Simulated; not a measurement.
# TiAl (Pm-3m): phonons and vibrational spectra, part 2 of 2

Aim: the vibrations of TiAl (Pm-3m), their spectra, and whether the structure is stable.

DFT PBEsol, scalar-relativistic, plane waves, PAW; PAW set soft_1.

So far. Step 4 (Tight relaxation): The forces vanish by symmetry and the pressure is 0.000 GPa, within the tolerances set. The cell now holds 15.71 Å³/atom. Step 5 (Zone-centre response): Before it was imposed, the acoustic sum rule was missed by 1.0e-4 eV/Å². Small misses are needed for a sound result but don't prove that mesh and cutoff are converged. The lowest optical mode is real, 323 cm⁻¹. The relaxed cell has a = 3.156 Å (conventional setting).

The database entry behind the starting cell lists a temperature of 1381 K, so it need not match the best structure at ambient conditions.

## Step 6: Phonons on a q mesh

Stability and thermal properties need the whole zone. Linear response on a 4×4×4 q mesh gives force constants as far as a supercell of that size would.

Contents of input.yaml:

```yaml
crystal:
  lattice:
    - [3.1556724881, 0.0, 0.0]
    - [0.0, 3.1556724881, 0.0]
    - [0.0, 0.0, 3.1556724881]
  atoms:
    - { symbol: Ti, position: [0.5, 0.5, 0.5] }
    - { symbol: Al, position: [0.0, 0.0, 0.0] }
kpoints:
  mp_grid: { grid: [16, 16, 16] }
hamiltonian:
  xc: pbesol
  pseudopotentials: { kind: paw, paw: { folder: soft_1 }, xc_functional: pbe }
scf:
  occupations: { method: methfessel_paxton, width: 0.2 }
output:
  eigenvalues: true
phonons:
  method: dfpt
  qmesh: [4, 4, 4]
  temperatures: { t_max: 1000, t_step: 50 }
  qpath:
    path:
      - [[0.0, 0.0, 0.0], [0.0, 0.5, 0.0], [0.5, 0.5, 0.0], [0.0, 0.0, 0.0], [0.5, 0.5, 0.5], [0.0, 0.5, 0.0]]
      - [[0.5, 0.5, 0.5], [0.5, 0.5, 0.0]]
    npoints: 10
```

The run is started by

```bash
$ dft run input.yaml --threads 4 --pin off --max-ram 10240MiB --backend cpu --events-out ev --progress --plain --runs-dir out
```

Numbers of over 12 decimals in the logs are rounded to 6 here.

The program printed:

```text
[...]
Crystal: 2 atoms, lattice volume = 31.425 Å³
Basis set: ecut = 420 eV, 619 PW (Γ), exchange–correlation on 48×48×48 points (8 copies of the dense FFT grid, shifted against one another)
Bands: 12, of which v1, the nominal top of the filled ones, is band 8 counted from 1 (7 counted from 0)
Symmetry: 48 space group operations
k-points: 165 of 4096
[...]
SCF iter   1: F=—  HF=-2999.217555 eV  |F-HF|=—  |Δ(HF+E_count)|=         —  Δρ=4.50e-2  dr2=5.97e-1  ethr=3.10e-3  ⟨swp⟩=4.9  Hψ=9969  notcnv=0
[...]
SCF iter   7: F=-2998.988655 eV  HF=-2998.988655 eV  |F-HF|=2.27e-12  |Δ(HF+E_count)|=   1.61e-9  S|Δr|=    0.00e0  Δρ=2.02e-7  dr2=6.73e-12  ethr=1.00e-12  ⟨swp⟩=3.7  Hψ=8872  notcnv=0
[...]
SCF 1 converged in 7 iterations: F = -2998.988655 eV  dr2 = 6.73e-12
[...]
phonons: the bands overlap, so this run is a metal and interpolates without the dipole-dipole term. If the crystal is really an insulator or semiconductor, its LO-TO splitting is missing
NSCF: frozen V_eff on 165 k-points
[...]
DFPT response loops at q = (0, 0, 0) (fractional): preconditioner auto → Kerker (q_TF=auto, 2.412 Å⁻¹) (partly filled bands, converged f_vac=0.000); β = 1.00, the filter's whole step (`scf.mixing.beta` (0.50) is not read by the response loops under this deck's `scf.mixing.preconditioner`; to damp them name `kerker` or `kerker_dos`, under which they read `scf.mixing.beta`, and type it under 1.00, their step now; both keys bind the ground state too); Broyden in place of MSR1
[...]
SCF converged after 7 iterations
[...]
Free energy (F): -2998.988655 eV
[...]
Internal energy: -2998.985703 eV  (E = F + TS)
E sigma→0 (E₀):  -2998.987917 eV
Entropy (-TS):   -0.002952 eV (-1.476 meV/atom)
Fermi energy:    11.595981 eV
[...]
--- Band table (eV; the first three rows and the last of 165) ---
  k-point 0: bands = [... 4 lower, 2.2419, 10.1040, 10.1040, 13.4387, 13.4387, 13.4387, 16.1127, 16.1127]
  k-point 1: bands = [... 4 lower, 2.3056, 10.0745, 10.1331, 13.3238, 13.3238, 13.4466, 15.8390, 16.2731]
  k-point 2: bands = [... 4 lower, 2.4950, 9.9575, 10.2176, 13.0460, 13.0460, 13.4692, 15.2606, 16.6887]
  k-point 164: bands = [... 4 lower, 8.4299, 8.4299, 8.4299, 12.3742, 14.5067, 14.5067, 14.5558, 14.5558]
--- Phonons (Γ-DFPT): 2 representative perturbations + reference (Σ response iterations 6) ---
  ASR residual: 1.050e-4 → 0.000e0 eV/Å²; symmetrization residual: 2.352e-6 eV/Å²
  ASR residual per site (eV/Å²): 1.05e-4 1.12e-5
  Γ frequencies (cm⁻¹): 0.00 0.00 0.00 322.98 322.98 322.98
--- Phonons (arbitrary-q DFPT): 10 irreducible q on the 4×4×4 mesh ---
  q = [0.0000, 0.0000, 0.0000] (star 1, of the zone-centre solve; hermiticity 7.11e-7, symmetrization 7.56e-13): -0.00 -0.00 -0.00 322.98 322.98 322.98
  q = [0.0000, 0.0000, 0.2500] (star 6, 4 solved perturbations in 4032 linear systems a pass and spin channel, the states on 1296 of 4096 k-point pairs; hermiticity 6.11e-7, symmetrization 2.01e-13): 112.03 112.03 127.43 304.98 305.64 305.64
[...]
q = [0.0000, 0.2500, -0.5000] (star 12, 6 solved perturbations on 1296 of 4096 k-point pairs; hermiticity 2.04e-7, symmetrization 1.40e-14): 70.71 107.26 210.92 272.58 322.45 325.21
[...]
sum rule: each row above includes the acoustic sum rule's correction from the zone centre's row sums; it moved no ω² by more than (0.77 cm⁻¹)²
  mesh force constants: q→R imaginary residual 4.23e-18; ASR residual 1.050e-4 → 0.000e0 eV/Å²; symmetrization residual 8.882e-15 eV/Å²
  interpolated dispersion: 62 rows × 6 modes
  density of states and harmonic sums: on the 20×20×20 q-mesh, interpolated from the force constants of a 4×4×4 supercell (no non-analytic term)
  largest difference from the sums on the solved wave vectors: F 9.83e-3 eV, S 1.91e-5 and C_V 9.21e-6 eV/K
  zero-point energy: 0.079658 eV/cell   skipped modes (ω ≤ 0): 132, of them read as no rigid motion or as one in doubt: 129 (4.348e-1 modes/cell left out, lowest -123.39 cm⁻¹)   left out of the sums: 7.25e-2 of the cell's modes: C_V's classical limit lies that fraction below 3 k_B per atom; for a crystal, a wire or a layer, F and S can be off by more, and a phonons.interpolated_qmesh denser along its periods is the remedy for the sampling
```

The job ended after 5.4 min (4 threads of Arm Neoverse V1, shared host; peak memory 2.3 GiB; 21 min of CPU time).

This step gave:

- sum-rule residual before enforcement: 1.05e-4 eV/Å²
- lowest frequency on the path: -123.4 cm⁻¹
- highest frequency on the path or at a solved wavevector: 345.7 cm⁻¹
- lowest mode on the q mesh (acoustic modes at Γ apart): -123.4 cm⁻¹

Frequencies (cm⁻¹) solved at each irreducible wavevector; negative means imaginary. Frequencies by wavevector, by row:

```csv
q in reciprocal lattice units,star,mode 1,mode 2,mode 3,mode 4,mode 5,mode 6
0 0 0,1,0,0,0,323,323,323
0 0 0.25,6,112,112,127.4,305,305.6,305.6
0 0 -0.5,3,206.3,206.3,212.3,259.6,264.7,264.7
0 0.25 0.25,12,-73.3,150.6,214.7,268.1,298.2,341
0 0.25 -0.5,12,70.7,107.3,210.9,272.6,322.4,325.2
0 -0.5 -0.5,3,-123.4,-123.4,216,284.5,343.1,343.1
0.25 0.25 0.25,8,105.8,105.8,186.9,299.9,316,316
0.25 0.25 -0.5,12,111.3,112.5,212.2,263.8,320.9,330.2
0.25 -0.5 -0.5,6,64.9,64.9,223,261.7,314.9,314.9
-0.5 -0.5 -0.5,1,193.8,193.8,193.8,239.5,239.5,239.5
```

Interpolated from a 4×4×4 q mesh. Phonon branches along the path, in cm⁻¹:

```csv
point,branch 1,branch 2,branch 3,branch 4,branch 5,branch 6
Γ,0,0,0,323,323,323
X,206,206,212,260,265,265
M,-123,-123,216,284,343,343
Γ,0,0,0,323,323,323
R,194,194,194,240,240,240
X,206,206,212,260,265,265
jump to R,194,194,194,240,240,240
M,-123,-123,216,284,343,343
```

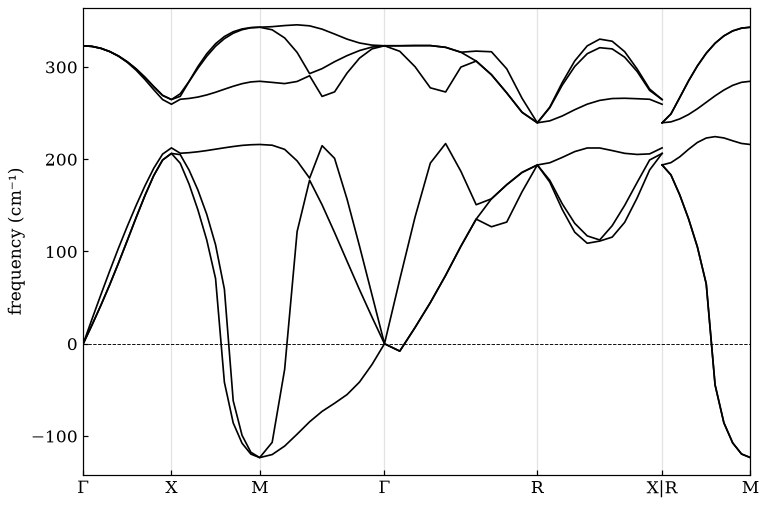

Phonon branches along the path.

The phonon density of states has structure finer than the step of the table below, so its rows give means over 25 cm⁻¹, whole bins alone (the curve runs from -122 to 348 cm⁻¹). Peaks (cm⁻¹: height): 207.5: 0.0340, 277.5: 0.0426, 327.5: 0.0555.

Tetrahedra on a 20×20×20 mesh, mean over bins of 5 cm-1. Interpolated from a 4×4×4 q mesh. Table of phonon density of states by wavenumber; means over each step:

```csv
wavenumber (cm⁻¹),phonon density of states (1/cm⁻¹/cell)
-100,0.00279
-75,0.00387
-50,0.00420
-25,0.00390
0,0.00339
25,0.00380
50,0.00547
75,0.00841
100,0.0117
125,0.0135
150,0.0125
175,0.0131
200,0.0252
225,0.00767
250,0.00295
275,0.0356
300,0.0288
325,0.0453
```

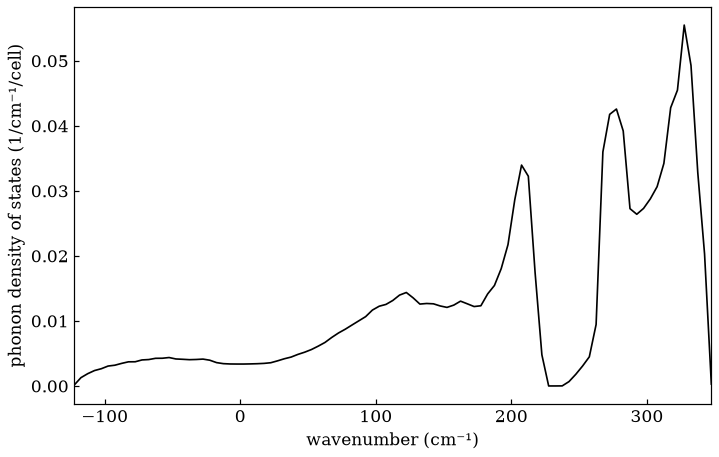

Phonon density of states, plotted against wavenumber.

The partial phonon density of states has structure finer than the step of the table below, so its rows give means over 25 cm⁻¹, whole bins alone (the curve runs from -132 to 366 cm⁻¹). Peaks (cm⁻¹: height): Al 127.9: 0.00609, 278.3: 0.0358, 328.4: 0.0325; Ti -50.8: 0.00407, 127.9: 0.0110, 209.3: 0.0299, 328.4: 0.0194.

Phonopy on the run's constants, 17x17x17 mesh, Gaussian sigma 3.6 cm-1. Interpolated from a 4×4×4 q mesh. Partial phonon density of states against wavenumber; means over each step; values in 1/cm⁻¹/cell:

```csv
wavenumber (cm⁻¹),Al,Ti
-100,0.00121,0.00205
-75,0.00153,0.00251
-50,0.00207,0.00343
-25,0.00123,0.00208
0,4.5e-4,7.7e-4
25,0.00110,0.00186
50,0.00240,0.00409
75,0.00306,0.00534
100,0.00423,0.00750
125,0.00503,0.00937
150,0.00372,0.00828
175,0.00333,0.0101
200,0.00264,0.0208
225,2.6e-4,0.00890
250,0.00371,1.9e-4
275,0.0302,0.00393
300,0.0204,0.00876
325,0.0280,0.0165
350,0.00517,0.00313
```

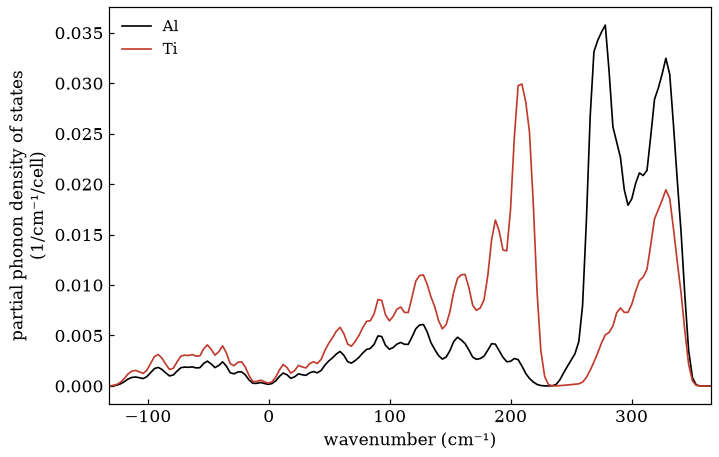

Partial phonon density of states, plotted against wavenumber.

Second derivatives of the energy by pair, one row for each kind of neighbour of each atom listed. Each entry sums the pair over the periodic images of the supercell that the q mesh stands for, and in a polar crystal it holds the long-range dipole part too. Force constants by pair, by row:

```csv
atom,neighbour,distance (Å),third of the trace (eV/Å²),along the pair's line (eV/Å²)
Ti1,itself,0,7.649,–
Ti1,Al,2.733,-0.8839,-3.02
Ti1,Ti,3.156,-0.0683,-0.0766
Ti1,Ti,4.463,-0.0429,-0.2612
Ti1,Al,5.233,0.0158,0.0053
Ti1,Ti,5.466,-0.0485,-0.0462
Ti1,Ti,6.311,-0.1841,-0.2918
Ti1,Al,6.878,0.0046,0.011
Ti1,Ti,7.056,0.069,0.0823
Al2,itself,0,6.906,–
Al2,Ti,2.733,-0.8839,-3.02
Al2,Al,3.156,0.025,0.086
Al2,Al,4.463,-0.0587,-0.0903
Al2,Ti,5.233,0.0158,0.0053
Al2,Al,5.466,0.0341,0.0083
Al2,Al,6.311,-0.0323,0.0394
Al2,Ti,6.878,0.0046,0.011
Al2,Al,7.056,0.0013,0.0052
```

Symmetry leaves 10 wavevectors to solve. The lowest mode among them, the acoustic zeros apart, lies at q = (0, -0.5, -0.5) and is imaginary, 123.4i cm⁻¹, so the energy falls along it.

## Step 7: Isotope substitution

An isotope changes the mass and not the force constants, so no new electronic calculation is needed; the shifts show which modes move this element.

The same force constants with the mass of Ti changed from 47.867 to 49.945 u (phonopy, no LO-TO term). Both lists are sorted by frequency; levels can cross, so a row need not hold one and the same mode. Modes under 3 cm⁻¹ are left out. Isotope shifts, by row:

```csv
q,rank,natural mass (cm⁻¹),changed mass (cm⁻¹)
0 0 0,4,323,320.6
0 0 0,5,323,320.6
0 0 0,6,323,320.6
0 0 0.25,1,112,110.4
0 0 0.25,2,112,110.4
0 0 0.25,3,127.4,125.7
0 0 0.25,4,305,302.7
0 0 0.25,5,305.6,303.7
0 0 0.25,6,305.6,303.7
0 0 -0.5,1,206.3,201.9
0 0 -0.5,2,206.3,201.9
0 0 -0.5,3,212.3,207.8
0 0 -0.5,4,259.6,259.6
0 0 -0.5,5,264.7,264.7
0 0 -0.5,6,264.7,264.7
0 0.25 0.25,1,-73.34,-72.39
0 0.25 0.25,2,150.6,148.2
0 0.25 0.25,3,214.7,210.4
0 0.25 0.25,4,268.1,267.9
0 0.25 0.25,5,298.2,296.7
0 0.25 0.25,6,341,338.2
```

A mode of this element alone would shift by -2.10 %. The highest zone-centre frequency without the field goes from 323.0 to 320.6 cm⁻¹ (-0.8 %). The product of the frequency ratios over all optical modes at Γ is 0.978; the product rule, (m/m′)^(3k/2) (M′/M)^(3/2) with k = 1 such atoms and M the mass of the cell, gives 0.978.

## Step 8: Outcome

| Item | Value |
| --- | --- |
| space group after relaxation (within 0.01 Å) | Pm-3m |
| volume per atom | 15.7 Å³ |
| electronic character | no gap on this mesh |
| highest optical mode at the zone centre (no LO-TO term) | 323 cm⁻¹ |
| lowest optical zone-centre mode | 323 cm⁻¹ |
| lowest mode on the q mesh (acoustic modes at Γ apart) | -123 cm⁻¹ |
| highest frequency on the path or at a solved wavevector | 346 cm⁻¹ |
| imaginary modes on the 4×4×4 q mesh | yes |

**Reading.** Modes are clearly imaginary (beyond 10i cm⁻¹) at 2 of the 10 irreducible wavevectors, most at q = (0, -0.5, -0.5) (123.4i cm⁻¹), so this structure is not a minimum of the energy. The optical modes at Γ form one degenerate level at 323 cm⁻¹. With no gap, or one that is small against the smearing, the frequencies hang on the k mesh and the smearing, most of all near Kohn anomalies. The phonon runs are without spin polarisation, although the cell has an odd electron count. The PAW files were made for PBE and serve the other functionals too. These are harmonic frequencies at zero temperature: anharmonic shifts, linewidths and thermal expansion are left out.

[Logs are printed without paths, hosts, clocks, repeated set-up lines and the standing remarks that a program may print on its own settings, such as how far it seeks lower states.]

[Hosts, paths, dates, database ids (printed as entryN), source tags and the programs' standing remarks are cut or masked in the printed files.]
